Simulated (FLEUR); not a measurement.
# Energy of YSb along an even scaling of the cell

System: YSb (Fm-3m, 2 atoms in the cell).
Method: Kohn-Sham DFT of a periodic cell, PBE, all-electron, no spin polarisation (FLEUR MaX-R8.1 (later development tree)).

The 7 runs differ only in the geometry, by an even scaling of the cell at fixed fractional positions. The structure derives from an entry of the Crystallography Open Database.

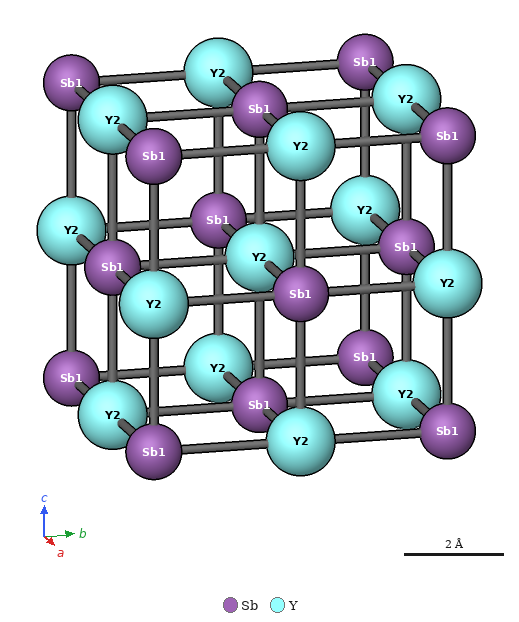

Figure 1. The structure of run 4 (ball-and-stick view of the cell 4 times as large as that of the calculation, set on its symmetry axes, seen slightly off an axis; atoms are numbered from 1 in the order of the input).

**Input of run 4**
```
<?xml version="1.0" encoding="UTF-8" standalone="no"?>
<fleurInput fleurInputVersion="0.39">
   <comment>
      YSb                                                                                                 
   </comment>
   <calculationSetup>
      <cutoffs Kmax="4.1" Gmax="12.7" GmaxXC="12.7" numbands="0"/>
      <scfLoop itmax="60" minDistance="0.00001" maxIterBroyd="15" imix="Anderson" alpha="0.05" precondParam="0.0" spinf="2.0" sdNocoIR="T"/>
      <coreElectrons ctail="T" frcor="F" kcrel="0" coretail_lmax="0"/>
      <xcFunctional name="pbe" relativisticCorrections="F"/>
      <magnetism jspins="1"/>
      <soc l_soc="F" theta="0.0" phi="0.0" spav="F"/>
      <expertModes spex="0" secvar="F"/>
      <geometryOptimization l_f="T" forcealpha="1.0" forcemix="BFGS" epsdisp="0.0005" epsforce="0.0002"/>
      <ldaU l_linMix="F" mixParam="0.05" spinf="1.0"/>
   </calculationSetup>
   <cell>
      <bzIntegration valenceElectrons="32.0" mode="hist" fermiSmearingEnergy="0.00183747">
         <kPointListSelection listName="default-1"/>
         <!-- k-points included here -->
         <xi:include xmlns:xi="http://www.w3.org/2001/XInclude" href="kpts.xml"> </xi:include>
      </bzIntegration>
      <!-- symmetry operations included here -->
      <xi:include xmlns:xi="http://www.w3.org/2001/XInclude" href="sym.xml"> </xi:include>
      <bulkLattice scale="1.0">
         <bravaisMatrix>
            <row-1>    0.0000000000000000     5.8487023556370001     5.8487023556370001</row-1>
            <row-2>    5.8487023556370001     0.0000000000000000     5.8487023556370001</row-2>
            <row-3>    5.8487023556370001     5.8487023556370001     0.0000000000000000</row-3>
         </bravaisMatrix>
      </bulkLattice>
   </cell>
   <atomSpecies>
      <species name="Antimony (Sb)" element="Sb" atomicNumber="51">
         <mtSphere radius="2.49" gridPoints="849" logIncrement="0.015"/>
         <atomicCutoffs lmax="10" lnonsphr="8"/>
         <electronConfig flipSpins="F">
            <coreConfig>(1s1/2) (2s1/2) (2p1/2) (2p3/2) (3s1/2) (3p1/2) (3p3/2) (4s1/2) (3d3/2) (3d5/2)</coreConfig>
            <valenceConfig>(4p1/2) (4p3/2) (5s1/2) (4d3/2) (4d5/2) (5p1/2) (5p3/2)</valenceConfig>
            <stateOccupation state="(5p1/2)" spinUp="0.500000" spinDown="0.500000"/>
            <stateOccupation state="(5p3/2)" spinUp="1.000000" spinDown="1.000000"/>
         </electronConfig>
         <energyParameters s="5" p="5" d="5" f="4"/>
         <lo type="SCLO" l="1" n="4" eDeriv="0"/>
         <lo type="SCLO" l="1" n="4" eDeriv="1"/>
         <lo type="SCLO" l="2" n="4" eDeriv="0"/>
         <lo type="SCLO" l="2" n="4" eDeriv="1"/>
         <lo type="SCLO" l="0" n="5" eDeriv="2"/>
         <lo type="SCLO" l="3" n="4" eDeriv="2"/>
      </species>
      <species name="Yttrium (Y)" element="Y" atomicNumber="39">
         <mtSphere radius="2.66" gridPoints="879" logIncrement="0.014"/>
         <atomicCutoffs lmax="11" lnonsphr="8"/>
         <electronConfig flipSpins="F">
            <coreConfig>(1s1/2) (2s1/2) (2p1/2) (2p3/2) (3s1/2) (3p1/2) (3p3/2) (3d3/2) (3d5/2)</coreConfig>
            <valenceConfig>(4s1/2) (4p1/2) (4p3/2) (5s1/2) (4d3/2) (4d5/2)</valenceConfig>
            <stateOccupation state="(4d3/2)" spinUp="0.200000" spinDown="0.200000"/>
            <stateOccupation state="(4d5/2)" spinUp="0.300000" spinDown="0.300000"/>
         </electronConfig>
         <energyParameters s="5" p="5" d="4" f="4"/>
         <lo type="SCLO" l="0" n="4" eDeriv="0"/>
         <lo type="SCLO" l="1" n="4" eDeriv="0"/>
         <lo type="SCLO" l="1" n="4" eDeriv="1"/>
         <lo type="SCLO" l="2" n="4" eDeriv="2"/>
         <lo type="SCLO" l="3" n="4" eDeriv="2"/>
      </species>
   </atomSpecies>
   <atomGroups>
      <atomGroup species="Antimony (Sb)">
         <relPos label="                   1">.0000000000 .0000000000 .0000000000</relPos>
         <force calculate="T" relaxXYZ="TTT"/>
      </atomGroup>
      <atomGroup species="Yttrium (Y)">
         <relPos label="                   2">1.000/2.000 1.000/2.000 1.000/2.000</relPos>
         <force calculate="T" relaxXYZ="TTT"/>
      </atomGroup>
   </atomGroups>
   <output dos="F" band="F" slice="F">
      <checks vchk="F" cdinf="F"/>
      <bandDOS minEnergy="-.5*Htr" maxEnergy="0.5*Htr" sigma="0.015" storeEVData="T"/>
      <vacuumDOS vacdos="F" integ="F" star="F" nstars="0" locx1="0.0" locy1="0.0" locx2="0.0" locy2="0.0" nstm="0" tworkf="0.0"/>
      <unfoldingBand unfoldBand="F" supercellX="1" supercellY="1" supercellZ="1"/>
      <plotting iplot="0" polar="F">
         <plot TwoD="T" vec1="  1.0  0.0  0.0" vec2="  0.0  1.0  0.0" vec3="  0.0  0.0  1.0" zero="  0.0  0.0  0.0" file="plot"/>
      </plotting>
      <chargeDensitySlicing numkpt="0" minEigenval="0.0" maxEigenval="0.0" nnne="0" pallst="F"/>
      <specialOutput eonly="F"/>
      <moessbauerParams electricFieldGradient="T" isomerShift="T" coreHyperfine="T" valenceHyperfine="T"/>
      <magneticCircularDichroism mcd="F" energyLo="-10.0" energyUp="0.0"/>
   </output>
  <!-- We include the file relax.xml here to enable relaxations (see documentation) -->
  <xi:include xmlns:xi="http://www.w3.org/2001/XInclude" href="relax.xml"> <xi:fallback/> </xi:include>
</fleurInput>
```

Command:
```bash
inpgen -f crystal.txt -profile fastHighL; fleur_MPI
```

Lattice vectors (Å) and fractional positions of run 4:
```
   0.000000    3.095000    3.095000
   3.095000    0.000000    3.095000
   3.095000    3.095000    0.000000
Sb  0.000000  0.000000  0.000000
Y   0.500000  0.500000  0.500000
```

Run 3 has the same physical settings and fractional positions; its lattice vectors (Å) are:
```
   0.000000    3.074228    3.074228
   3.074228    0.000000    3.074228
   3.074228    3.074228    0.000000
```

**Results, with one run withheld**

| run | volume per atom (Å³) | free energy per atom, from the lowest run given (meV) |
| --- | --- | --- |
| 1 | 27.868 | 27.99 |
| 2 | 28.461 | 13.21 |
| 3 | 29.054 | ? |
| 4 | 29.647 | 0.00 |
| 5 | 30.240 | 0.56 |
| 6 | 30.833 | 5.24 |
| 7 | 31.426 | 13.73 |

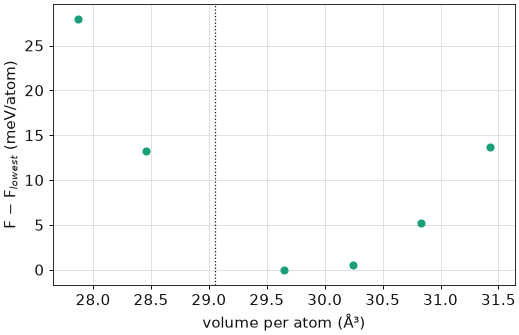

Figure 2. Free energy per atom of the runs given; the dotted line marks run 3.

Fit the runs given and predict run 3.

A cubic polynomial in V^(−2/3) (the Birch–Murnaghan form), fitted to the 6 runs given, misses them by at most 0.01 meV per atom. With x = V^(−2/3) − 0.10427 Å⁻², it reads F = −0.12837 + 915.01 x + 1.1717e+06 x² + 2.5065e+05 x³ (meV per atom). At run 3 it gives 4.06 meV per atom, and the run itself gives 4.07. The fit has its minimum at 29.868 Å³ per atom, where V d²F/dV² gives 60.3 GPa: the bulk modulus at this level, since symmetry fixes the shape and the positions.

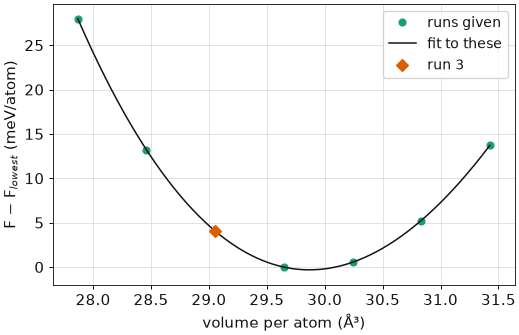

Figure 3. The fit and the withheld run.

**Output (run 3)**
```
Welcome to FLEUR        (www.flapw.de)
      MaX-Release 8.1          (www.max-centre.eu)

 ========== k-point set info ==========
 Selected k-point list: default-1
 k-point list type: mesh
 8 x 8 x 8
 Number of k points: 29

 ------------Calculation Setup---------------------------
 Number of MPI-tasks      :            1
 Number of PE/node        :            1
 Number of OMP-threads    :            1
 Most efficient MPI parallelization for:
           1          29
 Additional eigenvalue parallelization possible
 Number of basis functions:          553
 Approximate size of matrices (H+S) per k-point:         0.005 GB
 --------------------------------------------------------

 Iteration:     1   Distance:       4.73035269 me/bohr^3

 Iteration:     2   Distance:       4.41021325 me/bohr^3

 Iteration:     3   Distance:       2.08186141 me/bohr^3

 Iteration:     4   Distance:       1.01566905 me/bohr^3

 Iteration:     5   Distance:       0.78360349 me/bohr^3

 Iteration:     6   Distance:       0.09016848 me/bohr^3

 Iteration:     7   Distance:       0.06592315 me/bohr^3

 Iteration:     8   Distance:       0.02395866 me/bohr^3

 Iteration:     9   Distance:       0.00625626 me/bohr^3

 Iteration:    10   Distance:       0.00682845 me/bohr^3

 Iteration:    11   Distance:       0.00035150 me/bohr^3

 Iteration:    12   Distance:       0.00043613 me/bohr^3

 Iteration:    13   Distance:       0.00009444 me/bohr^3

 Iteration:    14   Distance:       0.00001576 me/bohr^3

 Iteration:    15   Distance:       0.00000677 me/bohr^3

 ********************************************************************
 Run finished successfully
 Stop message:
   all done
 ********************************************************************
```

Wall-clock times with 2 atoms in the input: PBE equation of state (6 runs), 47 to 59 s each; PBE single point, 83 s. They ran on one thread of Intel Xeon Platinum 8259CL (Skylake/Cascade Lake). Each time covers all that its run computed. The hosts were shared with other jobs, which can slow a run.
